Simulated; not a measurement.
## LuTe (Fm-3m): following an unstable mode

Wanted: the energy along a soft mode of LuTe (Fm-3m) and the structure at the end.

Program: an electronic-structure code. Level of theory: DFT PBEsol, scalar-relativistic, plane waves, PAW; PAW set soft_1. Results are calculated unless marked as measured.

**1. The structure**

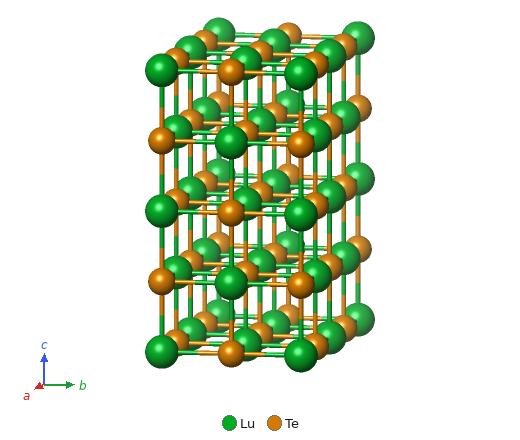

The cell as given, slightly off an axis (lutetium green, tellurium orange). 2×1×2 cells are drawn. This picture shows the conventional cell, with its axes. Some periodic images of atoms are drawn too.

As a file:

```cif
data_structure
_symmetry_space_group_name_H-M 'Fm-3m'
_symmetry_Int_Tables_number 225
_cell_length_a 5.9498
_cell_length_b 5.9498
_cell_length_c 5.9498
_cell_angle_alpha 90.000
_cell_angle_beta 90.000
_cell_angle_gamma 90.000
_cell_volume 210.62
loop_
_atom_site_label
_atom_site_type_symbol
_atom_site_symmetry_multiplicity
_atom_site_Wyckoff_symbol
_atom_site_fract_x
_atom_site_fract_y
_atom_site_fract_z
_atom_site_occupancy
Lu1 Lu 4 a 0.00000 0.00000 0.00000 1
Te1 Te 4 b 0.50000 0.00000 0.00000 1
```

**2. Phonons on a q mesh**

The cell comes from relaxations at this level that are not shown. Stability and thermal properties need the whole zone. Linear response on a 4×4×4 q mesh gives force constants as far as a supercell of that size would.

input.yaml

```yaml
crystal:
  lattice:
    - [0.0, 2.9748952335, 2.9748952335]
    - [2.9748952335, 0.0, 2.9748952335]
    - [2.9748952335, 2.9748952335, 0.0]
  atoms:
    - { symbol: Lu, position: [0.0, 0.0, 0.0] }
    - { symbol: Te, position: [0.5, 0.5, 0.5] }
kpoints:
  mp_grid: { grid: [12, 12, 12] }
hamiltonian:
  xc: pbesol
  pseudopotentials: { kind: paw, paw: { folder: soft_1 }, xc_functional: pbe }
scf:
  occupations: { method: methfessel_paxton, width: 0.2 }
output:
  eigenvalues: true
phonons:
  method: dfpt
  qmesh: [4, 4, 4]
  temperatures: { t_max: 1000, t_step: 50 }
  qpath:
    path:
      - [[0.0, 0.0, 0.0], [0.5, 0.0, 0.5], [0.625, 0.25, 0.625]]
      - [[0.375, 0.375, 0.75], [0.0, 0.0, 0.0], [0.5, 0.5, 0.5], [0.5, 0.25, 0.75], [0.5, 0.0, 0.5]]
    npoints: 10
```

On the command line:

```
$ dft run input.yaml --threads 4 --pin off --max-ram 10240MiB --backend cpu --events-out ev --progress --plain --runs-dir out
```

Numbers of over 12 decimals in the logs are rounded to 6 here.

Output:

```text
Engine: dft, aarch64-unknown-linux-gnu
Pseudopotentials: kind: paw
Pseudopotential: Lu, paw, valence charge 25, recommended cutoff 420 eV (normal), soft_1/Lu.paw
Pseudopotential: Te, paw, valence charge 16, recommended cutoff 420 eV (normal), soft_1/Te.paw
Functional definition: PBEsol
  exchange = pbesol_x
  correlation = pbesol_c
Crystal: 2 atoms, lattice volume = 52.656 Å³
Basis set: ecut = 420 eV, 965 PW (Γ), exchange–correlation on 60×60×60 points (8 copies of the dense FFT grid, shifted against one another)
Bands: 25, of which v1, the nominal top of the filled ones, is band 21 counted from 1 (20 counted from 0)
Symmetry: 48 space group operations
k-points: 72 of 1728
Non-local potential: Lu, projectors of the file, l = 0: 3, l = 1: 2, l = 2: 2, l = 3: 3
Non-local potential: Te, projectors of the file, l = 0: 2, l = 1: 2, l = 2: 2, l = 3: 1
PAW form: soft (Blöchl's): semilocal exchange-correlation on the pseudo side does not see the compensation charge
PAW frozen core: Lu, regenerated for the run's functional, and the local potential with it (the file was generated under x = pbe(κ = 0.804, μ = 0.219515), c = pbe(β = 0.066725))
PAW frozen core: Te, regenerated for the run's functional, and the local potential with it (the file was generated under x = pbe(κ = 0.804, μ = 0.219515), c = pbe(β = 0.066725))
PAW one-centre angular grid: Lu, 590 points (default); XC on 64 Gauss nodes
PAW one-centre angular grid: Te, 590 points (default); XC on 64 Gauss nodes
Initial density: superposition of atomic densities (chi_scale 0.1, normalization cell, long waves kept (reshape's long-wave potential 0.00 eV rms))
Initial wavefunctions: pseudopotential atomic-orbital guess
Functional: x = pbesol(κ = 0.804, μ = 0.123457), c = pbesol(β = 0.046)
SCF iter   1: F=—  HF=-21516.927507 eV  |F-HF|=—  |Δ(HF+E_count)|=         —  Δρ=5.81e-2  dr2=2.88e0  ethr=3.10e-3  ⟨swp⟩=7.4  Hψ=19481  notcnv=0
automatic band count: the SCF goes on with 29 bands, as 25 were too few: the levels above may hold too much charge
preconditioner: auto → Kerker (q_TF=auto, 2.617 Å⁻¹)  [metal: Δε(μ)=0.024 eV  Ē_g=11.678 eV  σ=0.200 eV  W_gap=0.10  n_scr=14 (ndim 8)  ℏωp=24.5 eV  f_vac=0.000  D(μ)=1.04/eV (n_scr^D=8)]
SCF iter   2: F=—  HF=-21516.220997 eV  |F-HF|=—  |Δ(HF+E_count)|=   7.07e-1  S|Δr|=    0.00e0  Δρ=2.47e-2  dr2=6.18e-1  ethr=3.10e-3  ⟨swp⟩=4.6  Hψ=5356  notcnv=0  defer=190
SCF iter   3: F=—  HF=-21516.069447 eV  |F-HF|=—  |Δ(HF+E_count)|=   1.52e-1  S|Δr|=    0.00e0  Δρ=1.94e-2  dr2=2.52e-1  ethr=1.51e-3  ⟨swp⟩=3.6  Hψ=4711  notcnv=0  defer=192
SCF iter   4: F=—  HF=-21515.904721 eV  |F-HF|=—  |Δ(HF+E_count)|=   1.65e-1  S|Δr|=    0.00e0  Δρ=4.36e-3  dr2=8.12e-3  ethr=6.14e-4  ⟨swp⟩=3.3  Hψ=5582  notcnv=0  defer=193
SCF iter   5: F=—  HF=-21515.920757 eV  |F-HF|=—  |Δ(HF+E_count)|=   1.60e-2  S|Δr|=    0.00e0  Δρ=2.15e-3  dr2=1.14e-3  ethr=1.98e-5  ⟨swp⟩=2.8  Hψ=4790  notcnv=0  defer=194
SCF iter   6: F=—  HF=-21515.919909 eV  |F-HF|=—  |Δ(HF+E_count)|=   8.48e-4  S|Δr|=    0.00e0  Δρ=3.69e-4  dr2=6.57e-5  ethr=2.79e-6  ⟨swp⟩=2.3  Hψ=3424  notcnv=0  defer=194
SCF iter   7: F=—  HF=-21515.919978 eV  |F-HF|=—  |Δ(HF+E_count)|=   6.91e-5  S|Δr|=    0.00e0  Δρ=1.17e-4  dr2=8.06e-6  ethr=1.60e-7  ⟨swp⟩=2.8  Hψ=3601  notcnv=0  defer=194
SCF iter   8: F=—  HF=-21515.919978 eV  |F-HF|=—  |Δ(HF+E_count)|=   4.03e-7  S|Δr|=    0.00e0  Δρ=3.17e-5  dr2=8.56e-7  ethr=1.97e-8  ⟨swp⟩=2.5  Hψ=3447  notcnv=0  defer=194
SCF iter   9: F=—  HF=-21515.919978 eV  |F-HF|=—  |Δ(HF+E_count)|=   4.58e-7  S|Δr|=    0.00e0  Δρ=8.11e-6  dr2=3.94e-8  ethr=2.09e-9  ⟨swp⟩=2.3  Hψ=3547  notcnv=0  defer=194
SCF iter  10: F=—  HF=-21515.919978 eV  |F-HF|=—  |Δ(HF+E_count)|=   5.12e-9  S|Δr|=    0.00e0  Δρ=1.72e-6  dr2=1.86e-9  ethr=9.62e-11  ⟨swp⟩=2.5  Hψ=3603  notcnv=0  defer=194
SCF iter  11: F=—  HF=-21515.919978 eV  |F-HF|=—  |Δ(HF+E_count)|=  2.04e-10  S|Δr|=    0.00e0  Δρ=3.37e-7  dr2=5.29e-11  ethr=4.53e-12  ⟨swp⟩=2.6  Hψ=3459  notcnv=0  defer=194
SCF iter  12: F=—  HF=-21515.919978 eV  |F-HF|=—  |Δ(HF+E_count)|=  1.82e-11  S|Δr|=    0.00e0  Δρ=1.81e-7  dr2=1.28e-11  ethr=1.00e-12  ⟨swp⟩=18.5  Hψ=19591  notcnv=0
SCF iter  13: F=-21515.919978 eV  HF=-21515.919978 eV  |F-HF|=0.00e0  |Δ(HF+E_count)|=  1.46e-11  S|Δr|=    0.00e0  Δρ=3.53e-8  dr2=5.06e-13  ethr=1.00e-12  ⟨swp⟩=8.2  Hψ=11989  notcnv=0
SCF 1 converged in 13 iterations: F = -21515.919978 eV  dr2 = 5.06e-13
  greatest PAW one-centre occupation: 0.998 electrons in one spin orbital (limit 2), on the Te atom at site 1 (counted from 0), in its partial waves of l = 2
phonons: the bands overlap, so this run is a metal and interpolates without the dipole-dipole term. If the crystal is really an insulator or semiconductor, its LO-TO splitting is missing
NSCF: frozen V_eff on 72 k-points
WARN: eigensolver did not converge (k=41): 1 band(s) unlocked after 20 sweeps at ethr=1.07e-12 eV (storage-precision floor; scheduled 1.00e-12 eV) (lowest unlocked band 28, counted from 0; max residual 3.81e-6 eV among the unlocked bands, 3.81e-6 eV over every band; other slots of this pass that fall short are told together in one closing line; warning suppressed until the next SCF loop or pass starts)
NSCF: frozen V_eff on 163 k-points
DFPT response loops at q = (0, 0, 0) (fractional): preconditioner auto → Kerker (q_TF=auto, 2.617 Å⁻¹) (partly filled bands, converged f_vac=0.000); β = 1.00, the filter's whole step (`scf.mixing.beta` (0.50) is not read by the response loops under this deck's `scf.mixing.preconditioner`; to damp them name `kerker` or `kerker_dos`, under which they read `scf.mixing.beta`, and type it under 1.00, their step now; both keys bind the ground state too); Broyden in place of MSR1
NSCF: frozen V_eff on 1872 k-points
DFPT response loops at q = (0, 0, 0.25) (fractional): mixed as the last ones told, above
NSCF: frozen V_eff on 952 k-points
DFPT response loops at q = (0, 0, -0.5) (fractional): mixed as the last ones told, above
NSCF: frozen V_eff on 1020 k-points
DFPT response loops at q = (0, 0.25, 0.25) (fractional): mixed as the last ones told, above
NSCF: frozen V_eff on 3456 k-points
DFPT response loops at q = (0, 0.25, -0.5) (fractional): mixed as the last ones told, above
NSCF: frozen V_eff on 1872 k-points
DFPT response loops at q = (0, 0.25, -0.25) (fractional): mixed as the last ones told, above
NSCF: frozen V_eff on 560 k-points
DFPT response loops at q = (0, -0.5, -0.5) (fractional): mixed as the last ones told, above
NSCF: frozen V_eff on 1020 k-points
DFPT response loops at q = (0.25, -0.5, -0.25) (fractional): mixed as the last ones told, above
SCF converged after 13 iterations
Stability not checked: this state was not tested for a lower state beside it, because cold or Methfessel-Paxton smearing, or corrected tetrahedra, fill the levels in a way that the test cannot read (fill_not_monotonic; see scf.lower_state_search)
Free energy (F): -21515.919978 eV
Harris-Foulkes:  -21515.919978 eV  (|F-HF|=0.00e0)
Internal energy: -21515.923378 eV  (E = F + TS)
E sigma→0 (E₀):  -21515.920828 eV
Entropy (-TS):   0.003400 eV (1.700 meV/atom)
Fermi energy:    15.008555 eV
--- Per-component energies (eV) ---
  E_band       = -192.032665
  E_kinetic    = 595.557448
  E_local      = -8337.505535  (includes V_loc(G=0)·N_el)
  E_nonlocal   = 755.416822
  E_hartree    = 3638.839610
  E_xc         = -329.360164
  E_vxc        = -356.212614  (∫ρ·V_xc dr)
  E_paw        = -11897.592411  (= ΣΔE_a)
  E_vpaw       = -126.968116  (= ΣTr[D̂ρ^β])
  E_aug_tail   = 0.000072  (compensation charges beyond the density's cutoff)
  E_ewald      = -5942.845918
  E_core_change = 1.566696  (= ΣΔE_core)
  E_smearing   = 0.003400  (= −TS)
  E_closure    = -0.000000  (closes the sum)
  Σ components = -21515.919978   (vs F -21515.919978, Δ=0.00e0)
--- Band table (eV; the first three rows and the last of 72) ---
  k-point 0: bands = [... 17 lower, 12.8455, 12.8455, 12.8455, 14.7218, 14.7218, 14.7218, 15.4640, 15.4640, ... 4 higher]
  k-point 1: bands = [... 17 lower, 12.1778, 12.5414, 12.5414, 14.8648, 14.8648, 14.8747, 15.8438, 15.8438, ... 4 higher]
  k-point 2: bands = [... 17 lower, 11.0056, 11.9645, 11.9645, 14.9868, 15.1759, 15.1759, 16.7512, 16.7512, ... 4 higher]
  k-point 71: bands = [... 17 lower, 9.8792, 9.8792, 9.9263, 15.8872, 15.9304, 15.9304, 18.0309, 18.1494, ... 4 higher]
--- Phonons (Γ-DFPT): 2 representative perturbations + reference (Σ response iterations 6) ---
  ASR residual: 1.054e-4 → 0.000e0 eV/Å²; symmetrization residual: 1.796e-5 eV/Å²
  ASR residual per site (eV/Å²): 1.05e-4 3.43e-5
  Γ frequencies (cm⁻¹): 0.00 0.00 0.00 152.56 152.56 152.56
--- Phonons (arbitrary-q DFPT): 8 irreducible q on the 4×4×4 mesh ---
  q = [0.0000, 0.0000, 0.0000] (star 1, of the zone-centre solve; hermiticity 5.69e-6, symmetrization 6.89e-12): -0.00 -0.00 0.00 152.56 152.56 152.56
  q = [0.0000, 0.0000, 0.2500] (star 8, 2 solved perturbations on 936 of 1728 k-point pairs; hermiticity 1.40e-6, symmetrization 4.27e-12): 56.46 56.46 62.24 144.18 144.18 146.27
  q = [0.0000, 0.0000, -0.5000] (star 4, 2 solved perturbations on 476 of 1728 k-point pairs; hermiticity 1.79e-13, symmetrization 1.98e-12): 59.45 87.32 87.32 128.85 128.85 140.37
  q = [0.0000, 0.2500, 0.2500] (star 6, 4 solved perturbations in 1608 linear systems a pass and spin channel, the states on 510 of 1728 k-point pairs; hermiticity 1.30e-6, symmetrization 1.19e-12): 23.12 23.12 80.82 133.61 153.87 153.87
  q = [0.0000, 0.2500, -0.5000] (star 24, 4 solved perturbations in 5328 linear systems a pass and spin channel, the states on 1728 of 1728 k-point pairs; hermiticity 3.37e-6, symmetrization 1.96e-12): 19.29 55.75 57.28 146.08 146.28 148.73
  q = [0.0000, 0.2500, -0.2500] (star 12, 4 solved perturbations in 2892 linear systems a pass and spin channel, the states on 936 of 1728 k-point pairs; hermiticity 3.12e-6, symmetrization 4.58e-12): 24.83 67.37 82.95 128.31 136.44 152.33
  q = [0.0000, -0.5000, -0.5000] (star 3, 4 solved perturbations in 886 linear systems a pass and spin channel, the states on 280 of 1728 k-point pairs; hermiticity 2.02e-6, symmetrization 3.42e-12): -36.97 6.28 6.28 153.69 153.69 157.62
  q = [0.2500, -0.5000, -0.2500] (star 6, 4 solved perturbations in 1544 linear systems a pass and spin channel, the states on 510 of 1728 k-point pairs; hermiticity 1.59e-6, symmetrization 1.53e-12): -15.45 -15.45 70.76 131.60 154.70 154.70
  sum rule: each row above includes the acoustic sum rule's correction from the zone centre's row sums; it moved no ω² by more than (0.40 cm⁻¹)²
  mesh force constants: q→R imaginary residual 6.56e-18; ASR residual 1.054e-4 → 0.000e0 eV/Å²; symmetrization residual 5.329e-15 eV/Å²
  interpolated dispersion: 62 rows × 6 modes
  density of states and harmonic sums: on the 20×20×20 q-mesh, interpolated from the force constants of a 4×4×4 supercell (no non-analytic term)
  largest difference from the sums on the solved wave vectors: F 1.53e-2 eV, S 1.75e-5 and C_V 1.23e-6 eV/K
  zero-point energy: 0.035742 eV/cell   skipped modes (ω ≤ 0): 72, of them read as no rigid motion or as one in doubt: 69 (2.666e-1 modes/cell left out, lowest -38.59 cm⁻¹)   left out of the sums: 4.45e-2 of the cell's modes: C_V's classical limit lies that fraction below 3 k_B per atom; for a crystal, a wire or a layer, F and S can be off by more, and a phonons.interpolated_qmesh denser along its periods is the remedy for the sampling
```

Elapsed: 8.1 min, on 4 threads of Arm Neoverse V2, shared host; peak memory 5.7 GiB; 31 min of CPU time.

Reading the cycles: dr2 is the Hartree energy of the density residual (eV), the measure of convergence; HF is the Harris–Foulkes estimate of the energy, which meets the free energy F at convergence.

This step gave:

```yaml
volume_per_atom: 26.33 Å³
gap_on_the_k_mesh: 0 eV
sum_rule_residual_before_enforcement: 1.05e-4 eV/Å²
lowest_frequency_on_the_path: -38.76 cm⁻¹
point_group: m-3m
highest_frequency_on_the_path_or_at_a_solved_wavevector: 157.6 cm⁻¹
highest_optical_mode_at_the_zone_centre_no_lo_to_term: 152.6 cm⁻¹
lowest_optical_zone_centre_mode: 152.6 cm⁻¹
lowest_mode_on_the_q_mesh_acoustic_modes_at_gamma_apart: -36.97 cm⁻¹
```

Frequencies (cm⁻¹) solved at each irreducible wavevector; negative means imaginary. Frequencies by wavevector, by row:

| q in reciprocal lattice units | star | mode 1 | mode 2 | mode 3 | mode 4 | mode 5 | mode 6 |
| --- | --- | --- | --- | --- | --- | --- | --- |
| 0 0 0 | 1 | 0 | 0 | 0 | 152.6 | 152.6 | 152.6 |
| 0 0 0.25 | 8 | 56.5 | 56.5 | 62.2 | 144.2 | 144.2 | 146.3 |
| 0 0 -0.5 | 4 | 59.5 | 87.3 | 87.3 | 128.8 | 128.8 | 140.4 |
| 0 0.25 0.25 | 6 | 23.1 | 23.1 | 80.8 | 133.6 | 153.9 | 153.9 |
| 0 0.25 -0.5 | 24 | 19.3 | 55.8 | 57.3 | 146.1 | 146.3 | 148.7 |
| 0 0.25 -0.25 | 12 | 24.8 | 67.4 | 83 | 128.3 | 136.4 | 152.3 |
| 0 -0.5 -0.5 | 3 | -37 | 6.3 | 6.3 | 153.7 | 153.7 | 157.6 |
| 0.25 -0.5 -0.25 | 6 | -15.4 | -15.4 | 70.8 | 131.6 | 154.7 | 154.7 |

Interpolated from a 4×4×4 q mesh. Phonon branches along the path, in cm⁻¹:

| point | branch 1 | branch 2 | branch 3 | branch 4 | branch 5 | branch 6 |
| --- | --- | --- | --- | --- | --- | --- |
| Γ | 0 | 0 | 0 | 153 | 153 | 153 |
| X | -37 | 6 | 6 | 154 | 154 | 158 |
| U | -37 | 49 | 52 | 146 | 146 | 155 |
| jump to K | -37 | 49 | 52 | 146 | 146 | 155 |
| Γ | 0 | 0 | 0 | 153 | 153 | 153 |
| L | 60 | 87 | 87 | 129 | 129 | 140 |
| W | -16 | -16 | 71 | 132 | 155 | 155 |
| X | -37 | 6 | 6 | 154 | 154 | 158 |

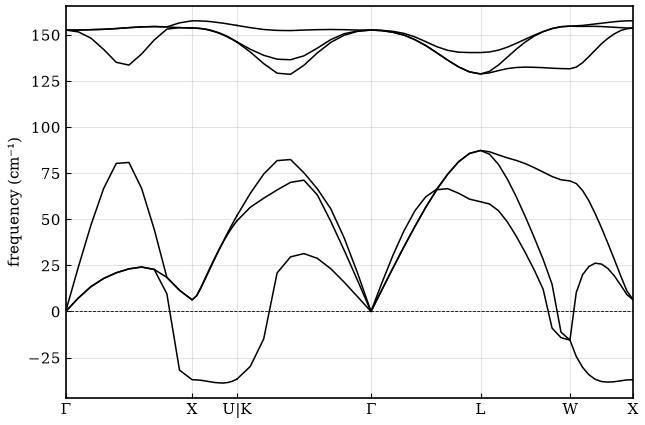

Phonon branches along the path.

Symmetry leaves 8 wavevectors to solve. The lowest mode among them, the acoustic zeros apart, lies at q = (0, -0.5, -0.5) and is imaginary, 37.0i cm⁻¹, so the energy falls along it.

**3. The mode frozen in, largest atomic shift 0 Å**

The mode followed lies at q = (0, -0.5, -0.5) with frequency 37.0i cm⁻¹, the softest among the wavevectors solved. At small amplitude the distorted cell has space group no. 129 by a symmetry search on the positions. The undistorted cell that holds it gives the zero of energy on the same k mesh.

System of this step: LuTe. The structure is cubic, space group Fm-3m (No. 225). The conventional cell has a = 5.950 Å, b = 5.950 Å, c = 5.950 Å, α = 90.00°, β = 90.00°, γ = 90.00°. Nearest to Lu lie 6 Te at 2.97 Å. Te has 6 Lu at 2.97 Å nearest. Farther neighbours and most contacts between anions are not listed.

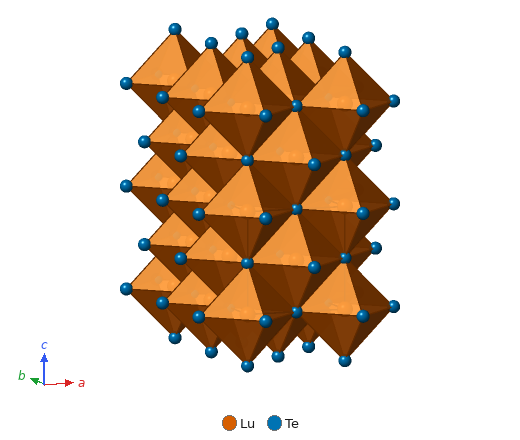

The cell of this step (lutetium orange, tellurium blue). 1×2×2 conventional cells are drawn. Some periodic images of atoms are drawn too.

input.yaml, the sections that differ from step 2:

```yaml
crystal:
  lattice:
    - [0.0, -2.9748952335, -2.9748952335]
    - [0.0, 2.9748952335, -2.9748952335]
    - [5.9497904669, 0.0, 0.0]
  atoms:
    - { symbol: Lu, position: [0.5, 0.5, 0.5] }
    - { symbol: Lu, position: [0.0, 0.0, 0.0] }
    - { symbol: Te, position: [0.5, 0.5, 0.0] }
    - { symbol: Te, position: [0.0, 0.0, 0.5] }
kpoints:
  mp_grid: { grid: [10, 10, 8] }
output:
  forces: true
  stress: true
  eigenvalues: true
# hamiltonian, scf: as in step 2
# phonons: removed
```

Output:

```text
[...]
Crystal: 4 atoms, lattice volume = 105.311 Å³
Basis set: ecut = 420 eV, 1999 PW (Γ), exchange–correlation on 60×60×80 points (8 copies of the dense FFT grid, shifted against one another)
Bands: 50, of which v1, the nominal top of the filled ones, is band 41 counted from 1 (40 counted from 0)
Symmetry: 32 space group operations
[...]
k-points: 105 of 800
[...]
k-point 0: bands = [... 37 lower, 12.8439, 12.8449, 12.8449, 12.8682, 14.7224, 14.7224, 14.7232, 15.1448, ... 5 higher]
  k-point 1: bands = [... 37 lower, 12.2344, 12.6729, 12.6729, 12.9180, 14.6128, 14.9979, 14.9979, 15.3829, ... 5 higher]
  k-point 2: bands = [... 37 lower, 11.5045, 12.3373, 12.3373, 13.0648, 14.3306, 15.5969, 15.6308, 15.6308, ... 5 higher]
  k-point 104: bands = [... 37 lower, 9.8790, 9.9255, 9.9255, 15.8883, 15.8883, 15.9311, 15.9311, 15.9311, ... 5 higher]
[key lines of the parts left out:]
SCF converged after 9 iterations
Free energy (F): -43031.833233 eV
Fermi energy:    15.001745 eV
P = ⅓ Tr σ = 0.0492 GPa (0.492 kbar)
```

Elapsed: 8.5 s, on 4 threads; peak memory 0.7 GiB.

This step gave:

* pressure: 0.04925 GPa
* energy from the undistorted cell: 0 meV/atom

The run ends at a pressure of 0.05 GPa.

**4. The mode frozen in, largest atomic shift 0.32 Å**

The atoms are moved along the unstable eigenvector, the largest shift by 0.32 Å, with the cell fixed.

input.yaml, the sections that differ from step 3:

```yaml
crystal:
  lattice:
    - [0.0, -2.9748952335, -2.9748952335]
    - [0.0, 2.9748952335, -2.9748952335]
    - [5.9497904669, 0.0, 0.0]
  atoms:
    - { symbol: Lu, position: [0.5, 0.5, 0.5537834066] }
    - { symbol: Lu, position: [0.0, 0.0, -0.0537834066] }
    - { symbol: Te, position: [0.5, 0.5, 0.0433372611] }
    - { symbol: Te, position: [0.0, 0.0, 0.4566627389] }
output:
  forces: true
  stress: true
  eigenvalues: true
  write_density: true
  write_potential: true
  elf: true
  volumetric_format: npy
# kpoints, hamiltonian, scf: as in step 3
```

Output:

```text
[...]
Crystal: 4 atoms, lattice volume = 105.311 Å³
Basis set: ecut = 420 eV, 1999 PW (Γ), exchange–correlation on 60×60×80 points (8 copies of the dense FFT grid, shifted against one another)
Bands: 50, of which v1, the nominal top of the filled ones, is band 41 counted from 1 (40 counted from 0)
Symmetry: 16 space group operations
[...]
k-points: 105 of 800
[...]
k-point 0: bands = [... 37 lower, 12.5222, 12.8093, 12.8093, 12.8697, 14.9381, 14.9381, 15.0436, 15.2252, ... 5 higher]
  k-point 1: bands = [... 37 lower, 12.0518, 12.7431, 12.7431, 12.9145, 14.9244, 15.0959, 15.0959, 15.3317, ... 5 higher]
  k-point 2: bands = [... 37 lower, 11.2397, 12.6089, 12.6089, 13.0414, 14.6350, 15.4707, 15.4707, 15.6037, ... 5 higher]
  k-point 104: bands = [... 37 lower, 9.7852, 10.5771, 10.5771, 14.6183, 14.6183, 16.0630, 16.0630, 18.1067, ... 5 higher]
[key lines of the parts left out:]
SCF converged after 11 iterations
Free energy (F): -43031.905103 eV
Fermi energy:    14.773594 eV
P = ⅓ Tr σ = -0.4912 GPa (-4.912 kbar)
```

Wall time 13 s (4 threads); peak memory 0.7 GiB.

This step gave:

- pressure: -0.4912 GPa
- energy from the undistorted cell: -18.20 meV/atom

The energy, extrapolated to zero smearing, is -18.20 meV/atom against the undistorted cell.

The run ends at a pressure of -0.49 GPa, with forces up to 0.086 eV/Å.

(Part 1 of 2 ends here.)

[Logs are printed without paths, hosts, clocks, repeated set-up lines and the standing remarks that a program may print on its own settings, such as how far it seeks lower states.]

[Hosts, paths, dates, database ids (printed as entryN), source tags and the programs' standing remarks are cut or masked in the printed files.]
